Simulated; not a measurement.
# V_B (+1) in a 80-atom cell of MgB2C2 (Pnnm)

How does the lattice of MgB2C2 (Pnnm) respond to V_B at charge +1, and which states lie at the filling edge? The model is a cell of 80 host atoms with 1 B taken out.

Method: plane-wave PAW DFT, PBEsol; relaxation and single points of a defect supercell at fixed charge in a uniform background.

### Step 1. Set-up

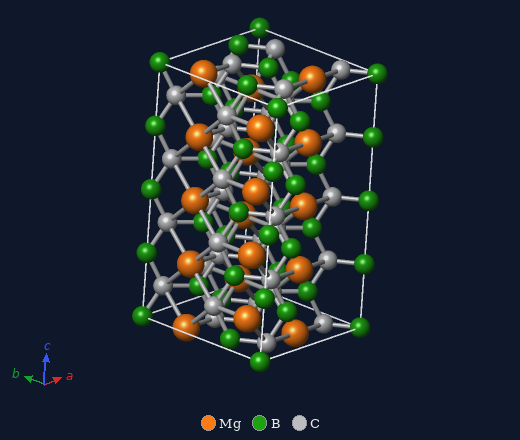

Start, viewed slightly off an axis; magnesium orange, boron green, carbon light grey. Bonds to atoms that aren't drawn are left out. Some periodic images of atoms are drawn too.

The cell holds 79 atoms: 16 Mg, 31 B and 32 C. Cell: a = 8.529 Å, b = 8.529 Å, c = 11.064 Å, α = 90.0°, β = 90.0°, γ = 65.6°. It derives from MgB2C2 (space group Pnnm). Nearest the centre at fractional (0.423, 0.807, 0.500): C58 at 1.57 Å, C34 at 1.59 Å, C53 at 1.59 Å, Mg44 at 2.42 Å, Mg22 at 2.44 Å, Mg42 at 2.44 Å, B48 at 2.71 Å, B28 at 2.71 Å. The cell carries charge +1.

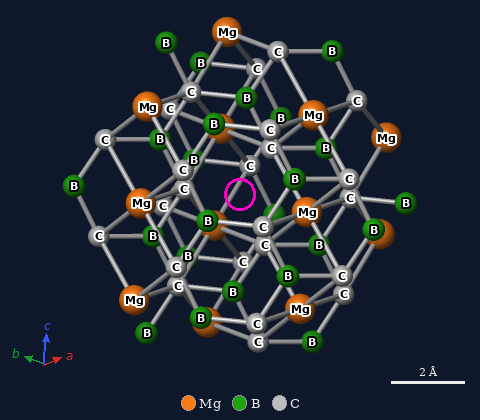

The atoms within 5 Å of the centre. A ring marks the centre wherever it is empty.

Coordinates:

```xyz
79
Lattice="4.6170 7.1710 0.0000 -4.6170 7.1710 0.0000 0.0000 0.0000 11.0636" Properties=species:S:1:pos:R:3 pbc="T T T"
Mg   -2.3085    3.5855    1.3829
Mg    2.3085    3.5855    1.3829
Mg    0.0000    0.0000    0.0000
Mg    0.0000    7.1710    0.0000
B    -0.5350    5.2320    1.3829
B    -0.5350   12.4030    1.3829
B     0.5350    1.9390    1.3829
B     0.5350    9.1100    1.3829
B    -1.7735    8.8175    0.0000
B     2.8435    8.8175    0.0000
B    -2.8435    5.5245    0.0000
B     1.7735    5.5245    0.0000
C    -0.9958    1.5835    1.3829
C    -0.9958    8.7545    1.3829
C     0.9958    5.5875    1.3829
C     0.9958   12.7585    1.3829
C    -1.3128    5.1690    0.0000
C     3.3043    5.1690    0.0000
C    -3.3043    9.1730    0.0000
C     1.3128    9.1730    0.0000
Mg   -2.3085    3.5855    4.1488
Mg    2.3085    3.5855    4.1488
Mg    0.0000    0.0000    2.7659
Mg    0.0000    7.1710    2.7659
B    -0.5350    5.2320    4.1488
B    -0.5350   12.4030    4.1488
B     0.5350    1.9390    4.1488
B     0.5350    9.1100    4.1488
B    -1.7735    8.8175    2.7659
B     2.8435    8.8175    2.7659
B    -2.8435    5.5245    2.7659
B     1.7735    5.5245    2.7659
C    -0.9958    1.5835    4.1488
C    -0.9958    8.7545    4.1488
C     0.9958    5.5875    4.1488
C     0.9958   12.7585    4.1488
C    -1.3128    5.1690    2.7659
C     3.3043    5.1690    2.7659
C    -3.3043    9.1730    2.7659
C     1.3128    9.1730    2.7659
Mg   -2.3085    3.5855    6.9147
Mg    2.3085    3.5855    6.9147
Mg    0.0000    0.0000    5.5318
Mg    0.0000    7.1710    5.5318
B    -0.5350    5.2320    6.9147
B    -0.5350   12.4030    6.9147
B     0.5350    1.9390    6.9147
B     0.5350    9.1100    6.9147
B     2.8435    8.8175    5.5318
B    -2.8435    5.5245    5.5318
B     1.7735    5.5245    5.5318
C    -0.9958    1.5835    6.9147
C    -0.9958    8.7545    6.9147
C     0.9958    5.5875    6.9147
C     0.9958   12.7585    6.9147
C    -1.3128    5.1690    5.5318
C     3.3043    5.1690    5.5318
C    -3.3043    9.1730    5.5318
C     1.3128    9.1730    5.5318
Mg   -2.3085    3.5855    9.6806
Mg    2.3085    3.5855    9.6806
Mg    0.0000    0.0000    8.2977
Mg    0.0000    7.1710    8.2977
B    -0.5350    5.2320    9.6806
B    -0.5350   12.4030    9.6806
B     0.5350    1.9390    9.6806
B     0.5350    9.1100    9.6806
B    -1.7735    8.8175    8.2977
B     2.8435    8.8175    8.2977
B    -2.8435    5.5245    8.2977
B     1.7735    5.5245    8.2977
C    -0.9958    1.5835    9.6806
C    -0.9958    8.7545    9.6806
C     0.9958    5.5875    9.6806
C     0.9958   12.7585    9.6806
C    -1.3128    5.1690    8.2977
C     3.3043    5.1690    8.2977
C    -3.3043    9.1730    8.2977
C     1.3128    9.1730    8.2977
```

Screening for the image-charge correction: ε∞ = (10.49, 6.47, 9.37), ε0 = (15.98, 10.31, 13.23), computed on the host (DFPT, PBEsol).

The cell's shortest repeat is 8.5 Å.

### Step 2. Relaxing the atoms, PBEsol

Each atom starts 0.08 Å or so off its site in a random direction: a symmetric start keeps its symmetry, and would miss off-centre moves and Jahn–Teller distortions. Forces are taken at the zone centre alone. The cell holds 1 electron fewer than the neutral one, with a uniform background that keeps it neutral on the whole.

Contents of qp1.relax/input.yaml:

```yaml
crystal:
  lattice:
    - [4.61704896, 7.1710112, 0.0]
    - [-4.61704896, 7.1710112, 0.0]
    - [0.0, 0.0, 2.76589616]
  atoms:
    - { symbol: Mg, position: [0.0, 0.5, 0.5] }
    - { symbol: Mg, position: [0.5, 0.0, 0.5] }
    - { symbol: Mg, position: [0.0, 0.0, 0.0] }
    - { symbol: Mg, position: [0.5, 0.5, 0.0] }
    - { symbol: B, position: [0.30686491, 0.42274145, 0.5] }
    - { symbol: B, position: [0.80686491, 0.92274145, 0.5] }
    - { symbol: B, position: [0.19313509, 0.07725855, 0.5] }
    - { symbol: B, position: [0.69313509, 0.57725855, 0.5] }
    - { symbol: B, position: [0.42274145, 0.80686491, 0.0] }
    - { symbol: B, position: [0.92274145, 0.30686491, 0.0] }
    - { symbol: B, position: [0.07725855, 0.69313509, 0.0] }
    - { symbol: B, position: [0.57725855, 0.19313509, 0.0] }
    - { symbol: C, position: [0.00257364, 0.21824658, 0.5] }
    - { symbol: C, position: [0.50257364, 0.71824658, 0.5] }
    - { symbol: C, position: [0.49742636, 0.28175342, 0.5] }
    - { symbol: C, position: [0.99742636, 0.78175342, 0.5] }
    - { symbol: C, position: [0.21824658, 0.50257364, 0.0] }
    - { symbol: C, position: [0.71824658, 0.00257364, 0.0] }
    - { symbol: C, position: [0.28175342, 0.99742636, 0.0] }
    - { symbol: C, position: [0.78175342, 0.49742636, 0.0] }
  supercell: [1, 1, 4]
  defects: [{ vacancy: 48 }]
total_charge: 1
basis:
  ecutwfc: 420
  xc_grid: 2
hamiltonian:
  xc: pbesol
kpoints:
  mp_grid: { grid: [1, 1, 1] }
scf:
  occupations: { method: fixed }
  max_iter: 60
output:
  forces: true
  charged_corrections:
    epsilon: [10.49, 6.47, 9.37]
    static_epsilon: [15.98, 10.31, 13.23]
relax:
  f_tol: 0.02
  max_steps: 80
  random_displacement: { amplitude: 0.08, seed: 3613 }
checkpoint:
  write: "../qp1.relax.run"
  compress: false
  write_wavefunctions: true
  write_every: 100000
```

On the command line:

```console
> dft run input.yaml --threads 4 --pin off --max-ram 6594MiB --backend cpu --events-out ev --progress --plain --runs-dir out
```

Numbers of over 12 decimals in the logs are rounded to 6 here.

What it wrote:

```text
[... repeated set-up lines and file paths are left out, and long positions are rounded to six places ...]
Engine: dft, aarch64-unknown-linux-gnu
Pseudopotentials: kind: paw
Pseudopotential: Mg, paw, valence charge 10, recommended cutoff 420 eV (normal), Mg.paw
Pseudopotential: B, paw, valence charge 3, recommended cutoff 420 eV (normal), B.paw
Pseudopotential: C, paw, valence charge 4, recommended cutoff 420 eV (normal), C.paw
Functional definition: PBEsol
  exchange = pbesol_x
  correlation = pbesol_c
Crystal: 79 atoms, lattice volume = 732.606 Å³
Basis set: ecut = 420 eV, 14317 PW (Γ), exchange–correlation on 120×120×150 points (8 copies of the dense FFT grid, shifted against one another)
Bands: 269, of which v1, the nominal top of the filled ones, is band 190 counted from 1 (189 counted from 0)
Symmetry: 1 space group operations
k-points: 1
Non-local potential: Mg, projectors of the file, l = 0: 3, l = 1: 2, l = 2: 1
Non-local potential: B, projectors of the file, l = 0: 2, l = 1: 2, l = 2: 1
Non-local potential: C, projectors of the file, l = 0: 2, l = 1: 2, l = 2: 1
PAW form: soft (Blöchl's): semilocal exchange-correlation on the pseudo side does not see the compensation charge
PAW frozen core: Mg, regenerated for the run's functional, and the local potential with it (the file was generated under x = pbe(κ = 0.804, μ = 0.219515), c = pbe(β = 0.066725))
PAW frozen core: B, regenerated for the run's functional, and the local potential with it (the file was generated under x = pbe(κ = 0.804, μ = 0.219515), c = pbe(β = 0.066725))
PAW frozen core: C, regenerated for the run's functional, and the local potential with it (the file was generated under x = pbe(κ = 0.804, μ = 0.219515), c = pbe(β = 0.066725))
PAW one-centre angular grid: Mg, 110 points (default); XC on 64 Gauss nodes
PAW one-centre angular grid: B, 110 points (default); XC on 64 Gauss nodes
PAW one-centre angular grid: C, 110 points (default); XC on 64 Gauss nodes
Initial density: superposition of atomic densities (neutral atoms scaled as one to the charged cell's electrons: chi_scale 0, normalization atom), corrected by the library's trained network
Initial wavefunctions: pseudopotential atomic-orbital guess
Functional: x = pbesol(κ = 0.804, μ = 0.123457), c = pbesol(β = 0.046)
SCF iter   1: F=—  HF=-43228.944977 eV  |F-HF|=—  |Δ(HF+E_count)|=         —  Δρ=1.05e-2  dr2=1.40e0  ethr=1.77e-3  ⟨swp⟩=5.0  Hψ=876  notcnv=0  defer=74
preconditioner: auto → Resta (q_TF=auto, 2.446 Å⁻¹)  ε∞=4.2  [insulator: Δε(μ)=0.882 eV  Ē_g=12.172 eV  n_scr=194 (ndim 8)  ℏωp=21.8 eV  f_vac=0.005  ε∞_Penn≈4.2]
SCF iter   2: F=—  HF=-43228.690565 eV  |F-HF|=—  |Δ(HF+E_count)|=   2.54e-1  Δρ=5.63e-3  dr2=3.37e-1  ethr=3.68e-4  ⟨swp⟩=3.0  Hψ=300  notcnv=0  defer=77
SCF iter   3: F=—  HF=-43228.631135 eV  |F-HF|=—  |Δ(HF+E_count)|=   5.94e-2  Δρ=2.97e-3  dr2=1.16e-1  ethr=8.87e-5  ⟨swp⟩=3.0  Hψ=310  notcnv=0  defer=77
SCF iter   4: F=—  HF=-43228.607195 eV  |F-HF|=—  |Δ(HF+E_count)|=   2.39e-2  Δρ=1.04e-3  dr2=1.73e-2  ethr=3.05e-5  ⟨swp⟩=3.0  Hψ=310  notcnv=0  defer=77
SCF iter   5: F=—  HF=-43228.605346 eV  |F-HF|=—  |Δ(HF+E_count)|=   1.85e-3  Δρ=4.86e-4  dr2=2.69e-3  ethr=4.54e-6  ⟨swp⟩=3.0  Hψ=299  notcnv=0  defer=77
SCF iter   6: F=—  HF=-43228.605281 eV  |F-HF|=—  |Δ(HF+E_count)|=   6.52e-5  Δρ=1.55e-4  dr2=1.71e-4  ethr=7.08e-7  ⟨swp⟩=2.0  Hψ=283  notcnv=0  defer=73
SCF iter   7: F=—  HF=-43228.605268 eV  |F-HF|=—  |Δ(HF+E_count)|=   1.32e-5  Δρ=4.50e-5  dr2=1.63e-5  ethr=4.50e-8  ⟨swp⟩=2.0  Hψ=314  notcnv=0  defer=74
SCF iter   8: F=-43228.605267 eV  HF=-43228.605269 eV  |F-HF|=1.44e-6  |Δ(HF+E_count)|=   7.72e-7  Δρ=1.66e-5  dr2=3.15e-6  ethr=2.63e-9  ⟨swp⟩=4.0  Hψ=665  notcnv=0
SCF 1 converged in 8 iterations: F = -43228.605267 eV  dr2 = 3.15e-6
  greatest PAW one-centre occupation: 1.000 electrons in one spin orbital (limit 2), on the Mg atom at site 20 (counted from 0), in its partial waves of l = 0
relax step   1: F+E_penalty+E_count = -43228.60526726 eV  Δ(F+E_penalty+E_count) = +0.000e0 eV  max|allowed force component| = 4.006e0 eV/Å  Δτ_max = 0.0000 Å  (8 SCF iters, dr2 threshold 1.00e-5 eV, accepted)
[... the SCF cycles and remarks between the steps are left out from here to the last step ...]
relax step   2: F+E_penalty+E_count = -43234.01880861 eV  Δ(F+E_penalty+E_count) = -5.414e0 eV  max|allowed force component| = 2.065e0 eV/Å  Δτ_max = 0.1518 Å  (7 SCF iters, dr2 threshold 1.00e-4 eV, accepted)
relax step   3: F+E_penalty+E_count = -43235.55299334 eV  Δ(F+E_penalty+E_count) = -1.534e0 eV  max|allowed force component| = 3.993e-1 eV/Å  Δτ_max = 0.1107 Å  (6 SCF iters, dr2 threshold 1.00e-4 eV, accepted)
relax step   4: F+E_penalty+E_count = -43235.34151223 eV  Δ(F+E_penalty+E_count) = +2.115e-1 eV  max|allowed force component| = 8.034e-1 eV/Å  Δτ_max = 0.2000 Å  (8 SCF iters, dr2 threshold 9.96e-6 eV, rejected (line search))
relax step   5: F+E_penalty+E_count = -43235.64662762 eV  Δ(F+E_penalty+E_count) = -9.363e-2 eV  max|allowed force component| = 9.314e-2 eV/Å  Δτ_max = 0.0772 Å  (10 SCF iters, accepted)
relax step   6: F+E_penalty+E_count = -43235.65225978 eV  Δ(F+E_penalty+E_count) = -5.632e-3 eV  max|allowed force component| = 5.362e-2 eV/Å  Δτ_max = 0.0267 Å  (7 SCF iters, dr2 threshold 5.42e-7 eV, accepted)
relax step   7: F+E_penalty+E_count = -43235.65404509 eV  Δ(F+E_penalty+E_count) = -1.785e-3 eV  max|allowed force component| = 2.372e-2 eV/Å  Δτ_max = 0.0245 Å  (7 SCF iters, accepted)
SCF iter   1: F=—  HF=-43235.654625 eV  |F-HF|=—  |Δ(HF+E_count)|=         —  Δρ=4.38e-4  dr2=1.13e-3  ethr=3.50e-6  ⟨swp⟩=5.0  Hψ=552  notcnv=0  defer=77
SCF iter   2: F=—  HF=-43235.654430 eV  |F-HF|=—  |Δ(HF+E_count)|=   1.95e-4  Δρ=2.28e-4  dr2=2.55e-4  ethr=2.97e-7  ⟨swp⟩=2.0  Hψ=289  notcnv=0  defer=77
SCF iter   3: F=—  HF=-43235.654374 eV  |F-HF|=—  |Δ(HF+E_count)|=   5.59e-5  Δρ=5.00e-5  dr2=4.00e-5  ethr=6.70e-8  ⟨swp⟩=2.0  Hψ=375  notcnv=0  defer=73
SCF iter   4: F=—  HF=-43235.654470 eV  |F-HF|=—  |Δ(HF+E_count)|=   9.62e-5  Δρ=2.24e-5  dr2=7.89e-6  ethr=1.05e-8  ⟨swp⟩=2.0  Hψ=304  notcnv=0  defer=73
SCF iter   5: F=—  HF=-43235.654470 eV  |F-HF|=—  |Δ(HF+E_count)|=   3.96e-7  Δρ=8.13e-6  dr2=6.67e-7  ethr=2.08e-9  ⟨swp⟩=2.0  Hψ=339  notcnv=0  defer=73
SCF iter   6: F=—  HF=-43235.654470 eV  |F-HF|=—  |Δ(HF+E_count)|=   3.61e-8  Δρ=3.32e-6  dr2=1.05e-7  ethr=1.76e-10  ⟨swp⟩=2.0  Hψ=345  notcnv=0  defer=73
SCF iter   7: F=-43235.654470 eV  HF=-43235.654470 eV  |F-HF|=2.39e-9  |Δ(HF+E_count)|=   1.42e-8  Δρ=1.12e-6  dr2=1.24e-8  ethr=2.63e-11  ⟨swp⟩=4.0  Hψ=643  notcnv=0
SCF 8 converged in 7 iterations: F = -43235.654470 eV  dr2 = 1.24e-8
relax step   8: F+E_penalty+E_count = -43235.65446985 eV  Δ(F+E_penalty+E_count) = -4.248e-4 eV  max|allowed force component| = 1.371e-2 eV/Å  Δτ_max = 0.0158 Å  (7 SCF iters, accepted)
NSCF: frozen V_eff on 1 k-points
the band table was solved once a step of the walk had ended and its energy, with any forces and stress, was formed, with the checks that follow a solve (1224 applications of the Hamiltonian). They found nothing against the state; [...]
SCF converged after 7 iterations
Free energy (F): -43235.654470 eV
Harris-Foulkes:  -43235.654470 eV  (|F-HF|=2.39e-9)
Internal energy: -43235.654470 eV  (E = F + TS)
E sigma→0 (E₀):  -43235.654470 eV
Fermi energy:    7.556287 eV
--- Per-component energies (eV) ---
  E_band       = -4925.711066
  E_kinetic    = 5616.268800
  E_local      = -30272.367348  (includes V_loc(G=0)·N_el)
  E_nonlocal   = 2759.441576
  E_hartree    = 10682.916581
  E_xc         = -2989.860202
  E_vxc        = -3692.099717  (∫ρ·V_xc dr)
  E_paw        = -9876.244031  (= ΣΔE_a)
  E_vpaw       = -702.787574  (= ΣTr[D̂ρ^β])
  E_aug_tail   = 0.000140  (compensation charges beyond the density's cutoff)
  E_ewald      = -19157.883036
  E_core_change = 2.073051  (= ΣΔE_core)
  E_smearing   = -0.000000  (= −TS)
  E_closure    = -0.000000  (closes the sum)
  E_deformation_potential = 16.415955  (in the stress; not in F)
  Σ components = -43235.654470   (vs F -43235.654470, Δ=0.00e0)
--- Forces (eV/Å), atoms counted from 1 ---
  atom   1  Mg     0.00337175    -0.00113308    -0.00000598
  atom   2  Mg     0.00218828    -0.00415135     0.00052577
  [... 19 atoms left out ...]
  atom  22  Mg    -0.00597732    -0.00116453     0.00033175
  [... 4 atoms left out ...]
  atom  27  B     -0.00815322    -0.00518378    -0.00397788
  atom  28  B     -0.00187228    -0.00149141     0.00483138
  [... 5 atoms left out ...]
  atom  34  C      0.00477318    -0.00896552     0.00181937
  [... 7 atoms left out ...]
  atom  42  Mg    -0.00462660    -0.00226434    -0.00102526
  [... 1 atom left out ...]
  atom  44  Mg    -0.00573737     0.00865095    -0.00282014
  [... 2 atoms left out ...]
  atom  47  B     -0.00661927    -0.00641352     0.00459820
  atom  48  B      0.00137598     0.00028353    -0.00705559
  [... 4 atoms left out ...]
  atom  53  C     -0.00246529    -0.00356294    -0.00141244
  [... 4 atoms left out ...]
  atom  58  C      0.01370799     0.00390178    -0.00207649
  [... 21 atoms left out ...]
  max |Σ_I F_I| component: 2.47e-5 eV/Å
--- Charged-cell corrections in eV (Makov–Payne, q = +1.000 e, ε = [15.980, 10.310, 13.230]) ---
  F (periodic)     = -43235.654470  (uncorrected; the corrections below are reported, never added to it)
  E_corr1          = +0.170678  (monopole, q²α_M/2ε̄L, of the cell on which ε is isotropic)
  F Makov-Payne    = -43235.483792  (F + E_corr1; no measured alignment; for a localised charge, not one spread in a band: unchecked)
  no potential alignment in this run, which stands beside a crystal: run the host's input off dft write-host-input, and read the two finished runs by dft place-levels (neither reads a slab, a wire or a sheet, whose cell leaves a vacuum)
--- Band table (eV) ---
  k-point 0: bands = ["-66.8782", "-66.8450", "-66.8435", "-66.8410", [... 261 left out ...] "16.9860", "17.2435", "17.2559", "17.3199"]
--- Relaxed structure (8 steps of the walk, 7 accepted, 0 SCFs on fresh bases) ---
  F+E_penalty+E_count = -43235.65446985 eV   max|allowed force component| = 1.371e-2 eV/Å
  atoms:
    - { symbol: Mg, position: [-0.000537, 0.502454, 0.123537] }
    - { symbol: Mg, position: [0.497108, 0.002839, 0.124294] }
    [... 19 atoms left out ...]
    - { symbol: Mg, position: [0.502574, -0.012397, 0.377560] }
    [... 4 atoms left out ...]
    - { symbol: B, position: [0.197726, 0.075957, 0.373182] }
    - { symbol: B, position: [0.695961, 0.579814, 0.376181] }
    [... 5 atoms left out ...]
    - { symbol: C, position: [0.512234, 0.710142, 0.360945] }
    [... 7 atoms left out ...]
    - { symbol: Mg, position: [0.502532, -0.012321, 0.620047] }
    [... 1 atom left out ...]
    - { symbol: Mg, position: [0.470414, 0.538036, 0.498811] }
    [... 2 atoms left out ...]
    - { symbol: B, position: [0.197718, 0.075959, 0.624408] }
    - { symbol: B, position: [0.695948, 0.579797, 0.621402] }
    [... 4 atoms left out ...]
    - { symbol: C, position: [0.512220, 0.710071, 0.636642] }
    [... 4 atoms left out ...]
    - { symbol: C, position: [0.279745, 1.019693, 0.498799] }
    [... 21 atoms left out ...]
```

Elapsed: 29 s, on 4 threads of Arm Neoverse V2, shared host; peak memory 0.92 GiB; 1.8 min of CPU time.

The steps of the relaxation:

| step | energy less that of the first step (eV) | largest force component (eV/Å) |
| --- | --- | --- |
| 1 | 0.0000 | 4.0060 |
| 2 | -5.4135 | 2.0646 |
| 3 | -6.9477 | 0.3993 |
| 4 | -6.7362 | 0.8034 |
| 5 | -7.0414 | 0.0931 |
| 6 | -7.0470 | 0.0536 |
| 7 | -7.0488 | 0.0237 |
| 8 | -7.0492 | 0.0137 |

Relaxation step 4 was tried and not accepted.

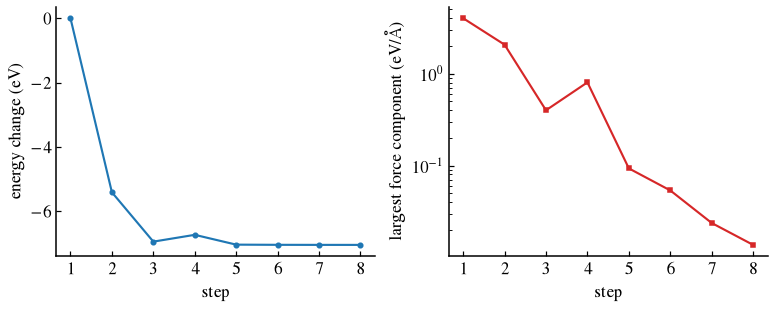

Energy and largest force along the relaxation.

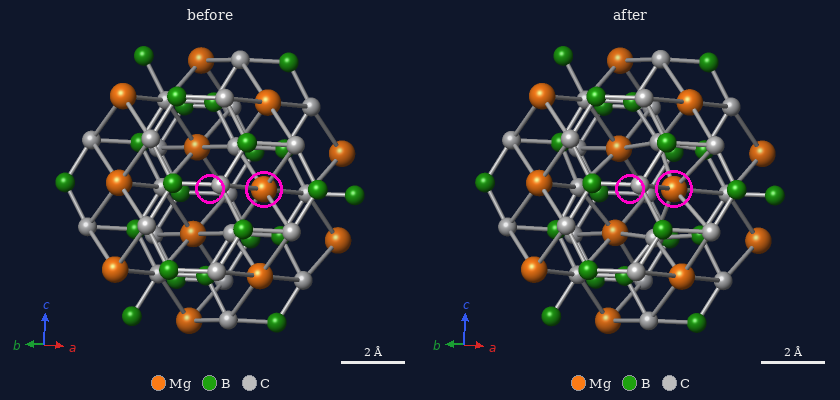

Before and after: the atoms that start within 5 Å of the centre. Mg44, which moves most, is ringed if it is among them. A ring with no atom in it marks the empty centre.

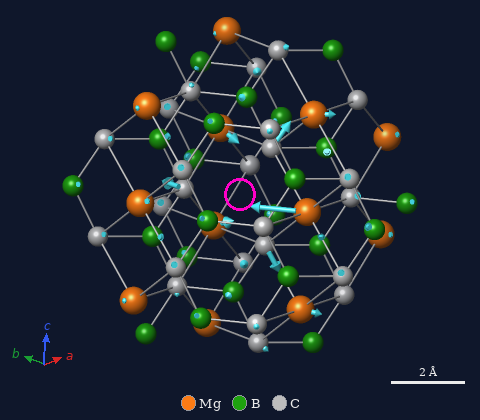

Displacements in the relaxation from the typed sites near the centre, exaggerated, the mean shift taken out; the longest in the cell stands for 0.31 Å. A ring marks the centre wherever it is empty.

The atoms that moved most (Å, from the sites as typed, ahead of the random displacement, the mean shift of all atoms taken out):

| atom | dx | dy | dz | length |
| --- | --- | --- | --- | --- |
| Mg44 | -0.306 | 0.060 | 0.000 | 0.312 |
| C58 | -0.106 | 0.145 | 0.000 | 0.179 |
| C53 | 0.088 | 0.010 | 0.142 | 0.168 |
| C34 | 0.088 | 0.010 | -0.142 | 0.168 |
| Mg22 | 0.075 | -0.071 | 0.042 | 0.112 |
| Mg42 | 0.075 | -0.071 | -0.041 | 0.111 |
| Mg63 | 0.071 | -0.017 | 0.009 | 0.073 |
| Mg24 | 0.071 | -0.017 | -0.009 | 0.073 |

The largest force component ends at 0.0137 eV/Å, within the tolerance of 0.02 eV/Å. The energy fell by 7.05 eV, counted from the randomly displaced start.

The atoms nearest to the centre after the run:

| atom | distance (Å) |
| --- | --- |
| C58 | 1.718 |
| C53 | 1.740 |
| C34 | 1.763 |
| Mg44 | 2.157 |
| Mg42 | 2.340 |
| Mg22 | 2.354 |
| B47 | 2.683 |
| B48 | 2.692 |
| B27 | 2.697 |
| B28 | 2.706 |

(Continued in part 2 of 2.)

[Logs are printed without paths, hosts, clocks, repeated set-up lines and the standing remarks that a program may print on its own settings, such as how far it seeks lower states.]

[Hosts, paths, dates, database ids (printed as entryN), source tags and the programs' standing remarks are cut or masked in the printed files.]

[A defect's name tells the site on which it was built; relaxed atoms can leave that site.]

[For some hosts the program warned that the k-mesh of the response run may be too coarse for force constants and the static dielectric constant; such warnings are not shown here.]
